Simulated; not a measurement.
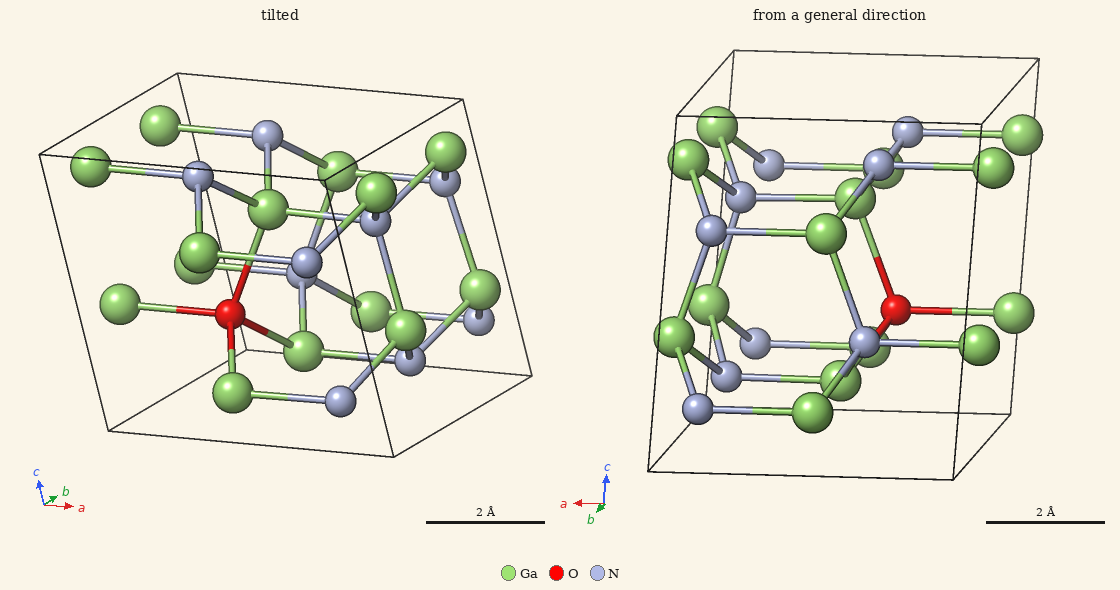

The crystal in a ball-and-stick representation, seen slightly off an axis and from a general direction. The box is the supercell; atoms on or close to its faces, edges and corners are drawn wherever they repeat. The host is GaN, in a cell of 16 sites, and the cell is neutral.

### What imperfection does the supercell contain?

Oxygen on a nitrogen site (a substitutional impurity). It is bonded to four Ga in a tetrahedral arrangement at about 2.0 Å.

Method used: unnamed code, DFT PBE, scalar-relativistic, plane waves, PAW. It ran with plane waves up to 420 eV, a 3×3×3 sampling of the Brillouin zone, Gaussian smearing of 0.01 eV, collinear spins.

### Is the defect magnetic?

Yes, a net moment of 0.3 μB per cell in this solution, though bands are partly filled on the k-mesh, so it needn't be a moment of the defect.

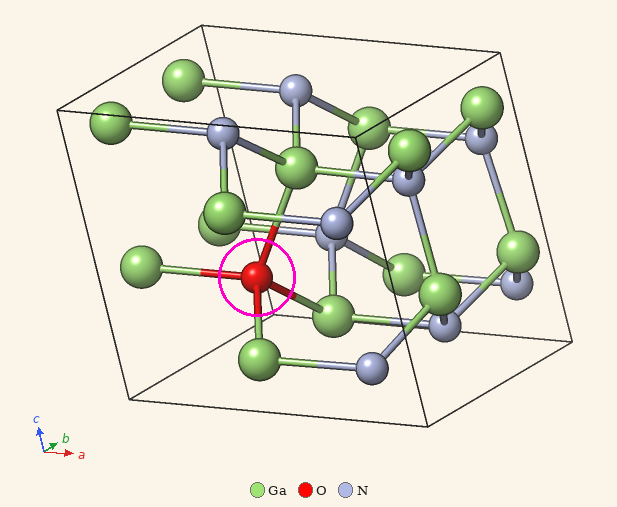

The same cell with a ring at the defect's site.

The atoms were relaxed in the host's cell with the program, DFT PBE, scalar-relativistic, plane waves, PAW.

Time and hardware: the PBE relaxation behind this (16 atoms in its input) needed 3.2 min (wall time) on 4 threads of AMD EPYC (Zen 3), with a peak memory of 0.91 GiB. The machine was shared with other jobs. The program was a development build.
